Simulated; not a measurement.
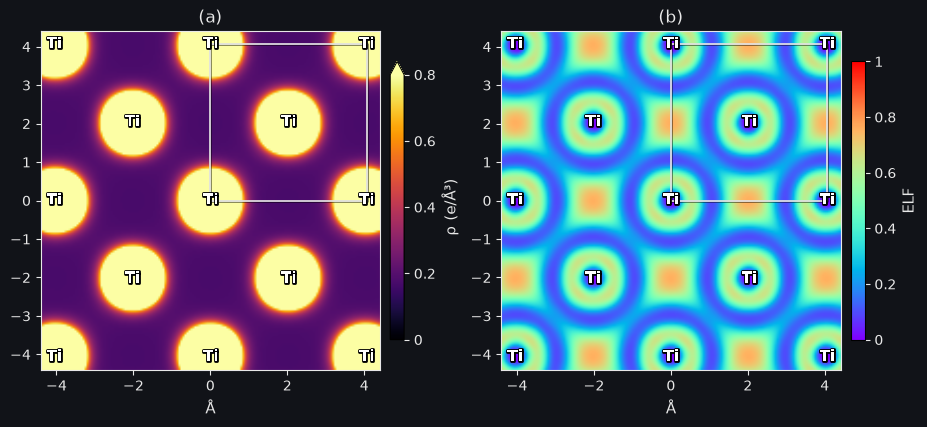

Figure. Ti. (a) valence charge density (pseudo); (b) ELF on the (010) plane of the conventional cell.

Space group Fm-3m; computed pressure about 5 GPa in this cell.

All numbers below come from Kohn-Sham DFT of a periodic cell, rPW86-PBE with rVV10, built-in PAW.

In a PAW calculation such maps are meaningful between the atoms, not at the nuclei.

```yaml
crystal:
  lattice:
    - [4.06000, 0.00000, 0.00000]
    - [0.00000, 4.06000, 0.00000]
    - [0.00000, 0.00000, 4.06000]
  atoms:
    - { symbol: Ti, position: [0.00000, 0.00000, 0.00000] }
    - { symbol: Ti, position: [0.50000, 0.50000, 0.00000] }
    - { symbol: Ti, position: [0.50000, 0.00000, 0.50000] }
    - { symbol: Ti, position: [0.00000, 0.50000, 0.50000] }
```

### Describe what can be read from this map.

The section cuts through Ti sites.
Ti–Ti (2.87 Å): ρ is about 0.2 e/Å³ halfway; the ELF is about 0.20 at the midpoint; no shared electron pair shows on this line.
Between the atoms the lowest density in this plane is 0.17 e/Å³.
The ELF has a maximum of about 0.75 in the space between the atoms, 2.0 Å from six Ti atoms, on no atom or two-centre bond.
The features right at Ti lie inside the PAW spheres, where the map follows smoothed inner orbitals and isn't to be read closely.

### Does the calculation make it a metal, or give it a gap?

It is metallic or semimetallic at this level of theory: no gap opens.

The run behind this took 1.2 s on one thread of Arm Neoverse V2, with a peak memory of 0.28 GiB. The command was `dft run input.yaml --threads 1 --pin off --max-ram 2560MiB --backend cpu --events-out ev --progress --plain --runs-dir out`. The host was shared, so the time is rough. The program was a development build.
